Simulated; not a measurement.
# ScS (Fm-3m): Migdal–Eliashberg transition temperature, part 2 of 2

Wanted: λ, ω_log and Tc of ScS (Fm-3m). The cell shown first is a relaxed one, from steps not shown here.

DFT PBEsol, scalar-relativistic, plane waves, PAW; PAW set soft_1.

So far, coupling constant λ: step 2 (coupling and resistivity: q 4×4×4, k 12×12×12, scattering …) 0.744.

## 3. Coupling and resistivity: q 4×4×4, k 16×16×16, scattering 24×24×24

The next rung changes the k mesh of the density and its response; the scattering mesh, which samples the Fermi surface.

Contents of input.yaml:

```yaml
crystal:
  lattice:
    - [0.0, 2.5732640896, 2.5732640896]
    - [2.5732640896, 0.0, 2.5732640896]
    - [2.5732640896, 2.5732640896, 0.0]
  atoms:
    - { symbol: Sc, position: [0.5, 0.5, 0.5] }
    - { symbol: S, position: [0.0, 0.0, 0.0] }
kpoints:
  mp_grid: { grid: [16, 16, 16] }
hamiltonian:
  xc: pbesol
  pseudopotentials: { kind: paw, paw: { folder: soft_1 }, xc_functional: pbe }
scf:
  occupations: { method: methfessel_paxton, width: 0.2 }
output:
  eigenvalues: true
phonons:
  method: dfpt
  qmesh: [4, 4, 4]
  temperatures: { t_max: 1000, t_step: 50 }
  qpath:
    path:
      - [[0.0, 0.0, 0.0], [0.5, 0.0, 0.5], [0.625, 0.25, 0.625]]
      - [[0.375, 0.375, 0.75], [0.0, 0.0, 0.0], [0.5, 0.5, 0.5], [0.5, 0.25, 0.75], [0.5, 0.0, 0.5]]
    npoints: 6
  electrical_resistivity:
    mesh: [24, 24, 24]
    temperatures: [20.0, 50.0, 80.0, 100.0, 150.0, 200.0, 273.0, 300.0, 400.0, 500.0, 600.0, 800.0]
  superconductivity: { mesh: [24, 24, 24] }
```

Run with:

```console
$ dft run input.yaml --threads 16 --pin off --max-ram 92160MiB --backend cuda --events-out ev --progress --plain --runs-dir out --max-vram 78GiB
```

Numbers of over 12 decimals in the logs are rounded to 6 here.

What it wrote:

```text
[...]
Crystal: 2 atoms, lattice volume = 34.079 Å³
Basis set: ecut = 420 eV, 645 PW (Γ), exchange–correlation on 50×50×50 points (8 copies of the dense FFT grid, shifted against one another)
Bands: 13, of which v1, the nominal top of the filled ones, is band 9 counted from 1 (8 counted from 0)
Symmetry: 48 space group operations
k-points: 145 of 4096
[...]
SCF iter   1: F=—  HF=-3000.384550 eV  |F-HF|=—  |Δ(HF+E_count)|=         —  Δρ=3.09e-2  dr2=3.95e-1  ethr=3.10e-3  ⟨swp⟩=6.1  Hψ=24340  notcnv=0
[...]
SCF iter   2: F=—  HF=-3000.330114 eV  |F-HF|=—  |Δ(HF+E_count)|=   5.44e-2  S|Δr|=    0.00e0  Δρ=1.97e-2  dr2=1.82e-1  ethr=2.33e-3  ⟨swp⟩=1.8  Hψ=3898  notcnv=0  defer=2
[...]
SCF iter   8: F=-3000.282621 eV  HF=-3000.282621 eV  |F-HF|=0.00e0  |Δ(HF+E_count)|=  9.09e-12  S|Δr|=    0.00e0  Δρ=1.13e-8  dr2=4.86e-14  ethr=1.00e-12  ⟨swp⟩=9.9  Hψ=11254  notcnv=0
SCF 1 converged in 8 iterations: F = -3000.282621 eV  dr2 = 4.86e-14
[...]
NSCF: frozen V_eff on 145 k-points, pencils in batches of 32, up to order 68
[...]
NSCF: frozen V_eff on 145 k-points
[...]
SCF 2 converged in 8 iterations: F = -3000.282621 eV  dr2 = 5.06e-14
[...]
SCF converged after 8 iterations
[...]
not converged in the mesh (λ_tr; the resistivity at 20 K by 3.94 %; the resistivity at 50 K by 3.05 %; the resistivity at 150 K by 2.46 %; the resistivity at 200 K by 2.67 %; the resistivity at 273 K by 2.78 %; the resistivity at 300 K by 2.80 %; the resistivity at 400 K by 2.86 %; the resistivity at 500 K by 2.92 %; the resistivity at 600 K by 2.98 %; the resistivity at 800 K by 3.10 %): between neighbouring meshe [...]
  vibrations of 64 cells: unjudged by the run; compare a larger repeat
[...]
--- Superconductivity: potentials and phonons of a 4×4×4 supercell ---
           mesh         λ    ħω_log (meV)  μ* declared at (meV)
       24×24×24    0.7352          17.941               21.052
       12×12×12    0.7317          18.133               21.275
          6×6×6    0.6872          18.561               21.603
  λ by the species' shares of the modes' patterns: Sc 0.5612, S 0.1739
[...]
0.08      9.388         9.804         9.331         9.321         9.927         9.906          9.909
      0.10      8.129         8.456         7.910         7.900         8.523         8.504          8.507
      0.12      6.934         7.188         6.603         6.595         7.228         7.212          7.214
      0.13      6.363         6.587         5.996         5.988         6.623         6.609          6.610
      0.14      5.812         6.008         5.419         5.412         6.046         6.034          6.035
      0.16      4.774         4.922         4.360         4.355         4.982         4.974          4.974
      0.20      2.980         3.060         2.628         2.629         3.210         3.210          3.208
[...]
converged in the mesh: between neighbouring meshes, the two finest first, λ moves by 0.47 % and 6.08 % and the anisotropic transition temperature over the full bandwidth at μ* = 0.13 by 0.20 % and 10.82 %; converged means that the two finest part by at most 2.00 % and 5.00 %
  vibrations of 64 cells: unjudged by the run; compare a larger repeat
[...]
```

Wall time 47 s (1 × NVIDIA GB200 with 16 threads of Arm Neoverse V2, shared host); peak memory 3.5 GiB; 7.4 min of CPU time.

Numbers from this step:

* zero point energy: 0.08462 eV/cell
* highest frequency, solved or plainly interpolated: 337.8 cm⁻¹
* Debye temperature (second moment): 455 K
* resistivity at 300 K: 27 μΩ cm
* coupling constant λ: 0.7352
* density of states at the Fermi level: 0.4987 states/eV a spin and cell
* log mean phonon energy ħω_log: 17.94 meV
* transport coupling constant λ_tr: 1.088, 1.088, 1.088 (xx, yy, zz)
* Drude plasma energy: 6.662, 6.662, 6.662 eV (xx, yy, zz)
* resistivity times mean free path: 8.792, 8.792, 8.792 × 10⁻¹⁶ Ω m² (xx, yy, zz)
* second-moment phonon energy ħω₂: 21.05 meV
* coupling λ by branch: 0.352, 0.126, 0.159, 0.0344, 0.0348, 0.0295 (branches by rank of frequency)

Transition temperatures:

```csv
μ*,McMillan Tc (K),Allen–Dynes Tc (K),isotropic Fermi-surface Tc (K),isotropic full bandwidth Tc (K),anisotropic Fermi-surface Tc (K),anisotropic full bandwidth Tc (K),anisotropic narrow window Tc (K)
0.08,9.39,9.8,9.33,9.32,9.93,9.91,9.91
0.1,8.13,8.46,7.91,7.9,8.52,8.5,8.51
0.12,6.93,7.19,6.6,6.59,7.23,7.21,7.21
0.13,6.36,6.59,6,5.99,6.62,6.61,6.61
0.14,5.81,6.01,5.42,5.41,6.05,6.03,6.04
0.16,4.77,4.92,4.36,4.36,4.98,4.97,4.97
0.2,2.98,3.06,2.63,2.63,3.21,3.21,3.21
```

Between step 2 and this run (k-mesh 16×16×16 and scattering mesh 24×24×24) the value for the coupling constant λ moves from 0.744 to 0.735.

## 4. Electron–phonon run: q 6×6×6, k 18×18×18, scattering 32×32×32

The next rung changes the q mesh, which sets the reach of the force constants and couplings; the k mesh of the density and its response; the scattering mesh, which samples the Fermi surface.

input.yaml, the sections that differ from step 3:

```yaml
kpoints:
  mp_grid: { grid: [18, 18, 18] }
phonons:
  method: dfpt
  qmesh: [6, 6, 6]
  temperatures: { t_max: 1000, t_step: 50 }
  qpath:
    path:
      - [[0.0, 0.0, 0.0], [0.5, 0.0, 0.5], [0.625, 0.25, 0.625]]
      - [[0.375, 0.375, 0.75], [0.0, 0.0, 0.0], [0.5, 0.5, 0.5], [0.5, 0.25, 0.75], [0.5, 0.0, 0.5]]
    npoints: 6
  electrical_resistivity:
    mesh: [32, 32, 32]
    temperatures: [20.0, 50.0, 80.0, 100.0, 150.0, 200.0, 273.0, 300.0, 400.0, 500.0, 600.0, 800.0]
  superconductivity: { mesh: [32, 32, 32] }
# crystal, hamiltonian, scf, output: as in step 3
```

What it wrote:

```text
[...]
Crystal: 2 atoms, lattice volume = 34.079 Å³
Basis set: ecut = 420 eV, 645 PW (Γ), exchange–correlation on 50×50×50 points (8 copies of the dense FFT grid, shifted against one another)
Bands: 13, of which v1, the nominal top of the filled ones, is band 9 counted from 1 (8 counted from 0)
Symmetry: 48 space group operations
k-points: 195 of 5832
[...]
SCF iter   1: F=—  HF=-3000.383769 eV  |F-HF|=—  |Δ(HF+E_count)|=         —  Δρ=3.09e-2  dr2=3.96e-1  ethr=3.10e-3  ⟨swp⟩=6.1  Hψ=32808  notcnv=0
[...]
SCF iter   2: F=—  HF=-3000.329300 eV  |F-HF|=—  |Δ(HF+E_count)|=   5.45e-2  S|Δr|=    0.00e0  Δρ=1.97e-2  dr2=1.82e-1  ethr=2.33e-3  ⟨swp⟩=1.8  Hψ=5181  notcnv=0  defer=12
[...]
SCF iter   8: F=-3000.281796 eV  HF=-3000.281796 eV  |F-HF|=0.00e0  |Δ(HF+E_count)|=  1.09e-11  S|Δr|=    0.00e0  Δρ=1.18e-8  dr2=5.33e-14  ethr=1.00e-12  ⟨swp⟩=10.3  Hψ=15202  notcnv=0
SCF 1 converged in 8 iterations: F = -3000.281796 eV  dr2 = 5.33e-14
[...]
SCF 2 converged in 8 iterations: F = -3000.281796 eV  dr2 = 5.32e-14
[...]
SCF converged after 8 iterations
[...]
vibrations of 216 cells: unjudged by the run; compare a larger repeat
[...]
--- Superconductivity: potentials and phonons of a 6×6×6 supercell ---
           mesh         λ    ħω_log (meV)  μ* declared at (meV)
       32×32×32    0.7287          18.078               21.161
       16×16×16    0.7168          18.187               21.296
          8×8×8    0.7289          18.520               21.681
  λ by the species' shares of the modes' patterns: Sc 0.5552, S 0.1735
[...]
0.08      9.289         9.694         9.226         9.208         9.826         9.812          9.814
      0.10      8.027         8.345         7.805         7.790         8.423         8.411          8.413
      0.12      6.831         7.078         6.501         6.488         7.130         7.121          7.122
      0.13      6.261         6.478         5.895         5.883         6.526         6.519          6.520
      0.14      5.711         5.900         5.320         5.310         5.952         5.945          5.946
      0.16      4.675         4.818         4.267         4.259         4.893         4.888          4.889
      0.20      2.894         2.970         2.551         2.546         3.136         3.133          3.134
[...]
vibrations of 216 cells: unjudged by the run; compare a larger repeat
[...]
```

Wall time 2.4 min (1 × NVIDIA GB200 with 16 threads); peak memory 8.9 GiB.

Numbers from this step:

```yaml
zero_point_energy: 0.08445 eV/cell
highest_frequency_solved_or_plainly_interpolated: 338.2 cm⁻¹
debye_temperature_second_moment: 454 K
resistivity_at_300_k: 26.18 μΩ cm
coupling_constant_lambda: 0.7287
density_of_states_at_the_fermi_level: 0.5024 states/eV a spin and cell
log_mean_phonon_energy_omega_log: 18.08 meV
transport_coupling_constant_lambda_tr: 1.078, 1.078, 1.078 (xx, yy, zz)
drude_plasma_energy: 6.712, 6.712, 6.712 eV (xx, yy, zz)
resistivity_times_mean_free_path: 8.663, 8.663, 8.663 × 10⁻¹⁶ Ω m² (xx, yy, zz)
second_moment_phonon_energy_omega: 21.16 meV
coupling_lambda_by_branch: 0.341, 0.128, 0.161, 0.0346, 0.0351, 0.0294 (branches by rank of frequency)
```

Transition temperatures:

```csv
μ*,McMillan Tc (K),Allen–Dynes Tc (K),isotropic Fermi-surface Tc (K),isotropic full bandwidth Tc (K),anisotropic Fermi-surface Tc (K),anisotropic full bandwidth Tc (K),anisotropic narrow window Tc (K)
0.08,9.29,9.69,9.23,9.21,9.83,9.81,9.81
0.1,8.03,8.34,7.8,7.79,8.42,8.41,8.41
0.12,6.83,7.08,6.5,6.49,7.13,7.12,7.12
0.13,6.26,6.48,5.89,5.88,6.53,6.52,6.52
0.14,5.71,5.9,5.32,5.31,5.95,5.95,5.95
0.16,4.68,4.82,4.27,4.26,4.89,4.89,4.89
0.2,2.89,2.97,2.55,2.55,3.14,3.13,3.13
```

The Eliashberg function α²F has structure finer than the step of the table below, so its rows give means over 2.5 meV, whole bins alone (the curve runs from 0.164 to 41.8 meV). Peaks (meV: height): α²F 14.58: 0.924, 15.89: 0.758, 18.84: 0.508, 22.45: 0.613, 40.47: 0.788; α²F tr 14.58: 1.72, 18.84: 0.700, 22.45: 0.684, 40.47: 0.747.

Eliashberg function α²F against phonon energy; means over each step:

```csv
phonon energy (meV),α²F,α²F tr
2.5,3.9e-4,5.1e-5
5.0,0.00218,5.3e-4
7.5,0.00684,0.00251
10.0,0.0221,0.0203
12.5,0.219,0.401
15.0,0.731,1.28
17.5,0.411,0.583
20.0,0.413,0.571
22.5,0.262,0.319
25.0,2.3e-5,3.8e-5
27.5,0,0
30.0,0,0
32.5,0,0
35.0,0.0347,0.0401
37.5,0.262,0.257
40.0,0.466,0.449
```

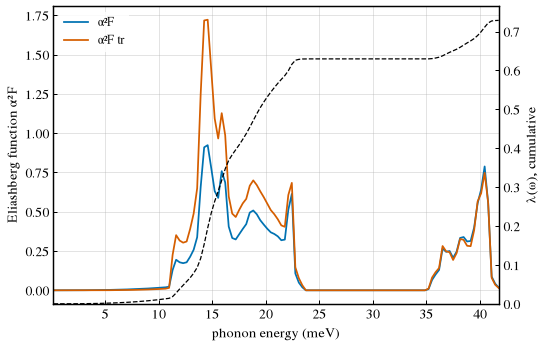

Eliashberg function α²F, plotted against phonon energy. The dashed line is the running λ.

The Eliashberg function α²F has structure finer than the step of the table below, so its rows give means over 2 meV, whole bins alone (the curve runs from 0.164 to 41.8 meV). Peaks (meV: height): α²F 14.6: 0.924, 15.9: 0.758, 18.8: 0.508, 22.4: 0.613, 40.5: 0.788; Sc 14.6: 0.784, 15.9: 0.591, 18.8: 0.437, 22.4: 0.595, 40.5: 0.253; S 15.9: 0.167, 36.5: 0.252, 40.5: 0.535.

The Eliashberg function α²F by phonon energy; means over each step:

```csv
phonon energy (meV),α²F,Sc,S
2,2.0e-4,1.1e-4,7.6e-5
4,0.00120,7.3e-4,4.9e-4
6,0.00352,0.00209,0.00144
8,0.00820,0.00484,0.00335
10,0.0168,0.0103,0.00646
12,0.165,0.146,0.0187
14,0.613,0.520,0.0928
16,0.582,0.464,0.118
18,0.413,0.351,0.0624
20,0.411,0.365,0.0463
22,0.359,0.342,0.0167
24,0.0110,0.0108,2.0e-4
26,0,0,0
28,0,0,0
30,0,0,0
32,0,0,0
34,1.9e-4,2.6e-6,1.9e-4
36,0.130,0.00723,0.123
38,0.281,0.0385,0.242
40,0.519,0.139,0.380
```

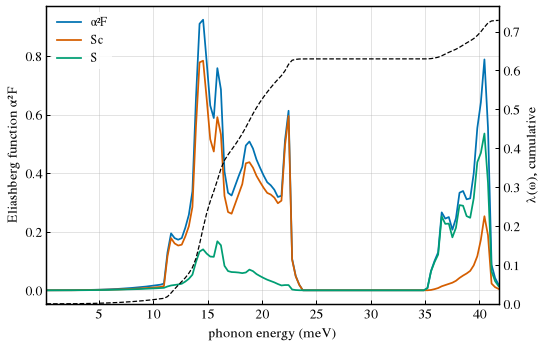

Eliashberg function α²F, plotted against phonon energy. The dashed line is the running λ.

Anisotropic full-bandwidth solution, weighted at the Fermi level. Gaps:

```csv
mu*,T (K),mean gap (meV),5 % (meV),95 % (meV),mean Z
0.1,2.1,1.27,0.854,1.51,1.72
0.1,4.21,1.21,0.816,1.44,1.72
0.1,6.31,0.985,0.662,1.17,1.72
0.1,7.57,0.67,0.451,0.793,1.72
0.13,1.63,0.964,0.614,1.17,1.72
0.13,3.26,0.92,0.586,1.11,1.72
0.13,4.89,0.744,0.474,0.898,1.72
0.13,5.87,0.505,0.322,0.608,1.73
0.16,1.22,0.708,0.423,0.873,1.72
0.16,2.44,0.674,0.402,0.83,1.72
0.16,3.67,0.545,0.325,0.669,1.73
0.16,4.4,0.369,0.221,0.453,1.73
```

dTc/da2F against phonon energy:

```csv
phonon energy (meV),dTc/da2F (K/meV)
5,4.54
10,3.70
15,2.96
20,2.43
25,2.04
30,1.75
35,1.52
40,1.33
```

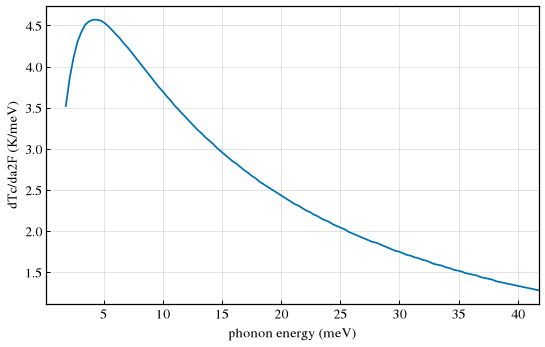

dTc/da2F, plotted against phonon energy.

Share of the Fermi-level states against lambda of a state:

```csv
lambda of a state,share of the Fermi-level states
0.311,0
0.338,0
0.365,0
0.392,0
0.419,3.0e-4
0.446,0.0253
0.473,0.0595
0.500,0.0509
0.527,0.0298
0.554,0.011
0.581,0.0202
0.608,0.0352
0.635,0.063
0.662,0.0523
0.689,0.0484
0.716,0.0573
0.743,0.0675
0.770,0.0605
0.797,0.0615
0.824,0.0538
0.851,0.0745
0.878,0.0849
0.905,0.0799
0.932,0.0643
```

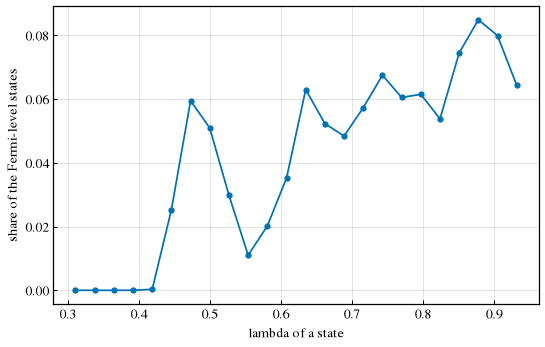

Share of the Fermi-level states against lambda of a state.

## 5. Summary of results

```json
{
 "meshes": "q 6×6×6, k 18×18×18, scattering 32×32×32",
 "coupling constant λ": "0.729",
 "log mean phonon energy ħω_log": "18.1 meV",
 "Allen–Dynes Tc at μ* = 0.1": "8.34 K",
 "Allen–Dynes Tc at μ* = 0.13": "6.48 K",
 "anisotropic Eliashberg Tc at μ* = 0.1": "8.41 K",
 "anisotropic Eliashberg Tc at μ* = 0.13": "6.52 K"
}
```

**Reading.** In the last run (PBEsol, q 6×6×6, k 18×18×18, scattering 32×32×32), with λ = 0.73 and ħω_log = 18.1 meV, Tc at μ* = 0.13 is 6.3 K by McMillan's formula, 6.5 K by Allen and Dynes's and 6.5 K by the anisotropic Eliashberg equations. Allen and Dynes's formula meets the measured 4.8 K at μ* near 0.16. Raising μ* from 0.10 to 0.16 lowers the Allen–Dynes value from 8.3 to 4.8 K. The mean gap at a quarter of Tc gives 2Δ/k_B Tc = 3.43, against 3.53 in weak-coupling theory. The gap spreads from 0.61 to 1.2 meV over nine tenths of the Fermi surface. By the run's own test λ is not converged in the fine mesh: it moves by 2 % between the two finest, and by up to 3 % in the other runs. The run's transport test calls it not converged in the mesh; ρ(300 K) moves by 3 % in the component that moves most. λ of these runs moves by 0 to 3 % between their two finest meshes, and Tc by more, so small gaps between the runs or to the measured value rank nothing. Over the runs, λ takes the values 0.744, 0.735 and 0.729, in the order shown. μ* is a typed number, phonons are harmonic, and spin fluctuations are left out; at μ* = 0.13 McMillan's formula turns 1 % in λ into about 2.7 % in Tc.

Computed beside measured:

| quantity | measured | Allen–Dynes, PBEsol, q 4×4×4, fine 20×20×20 | Eliashberg, PBEsol, q 4×4×4, fine 20×20×20 | Allen–Dynes, PBEsol, q 4×4×4, fine 24×24×24 | Eliashberg, PBEsol, q 4×4×4, fine 24×24×24 | Allen–Dynes, PBEsol, q 6×6×6, fine 32×32×32 | Eliashberg, PBEsol, q 6×6×6, fine 32×32×32 |
| --- | --- | --- | --- | --- | --- | --- | --- |
| superconducting transition temperature (μ* = 0.13) (kelvin) | 4.8 | 6.82 (+42.1 %) | 6.87 (+43.1 %) | 6.59 (+37.3 %) | 6.61 (+37.7 %) | 6.48 (+35.0 %) | 6.52 (+35.8 %) |

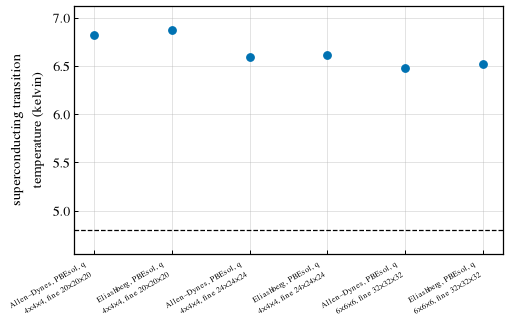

The superconducting transition temperature by level; the dashed line is the measured value.

Measured values from arxiv:2203.16458 (2022).

Verdict: For the superconducting transition temperature, of the levels listed nearest comes Allen–Dynes, PBEsol, q 6×6×6, fine 32×32×32 (+35.0 %, a clear miss) and farthest Eliashberg, PBEsol, q 4×4×4, fine 20×20×20 (+43.1 %, a clear miss). Limits of convergence are named above.

[Logs are printed without paths, hosts, clocks, repeated set-up lines and the standing remarks that a program may print on its own settings, such as how far it seeks lower states.]

[Hosts, paths, dates, database ids (printed as entryN), source tags and the programs' standing remarks are cut or masked in the printed files.]
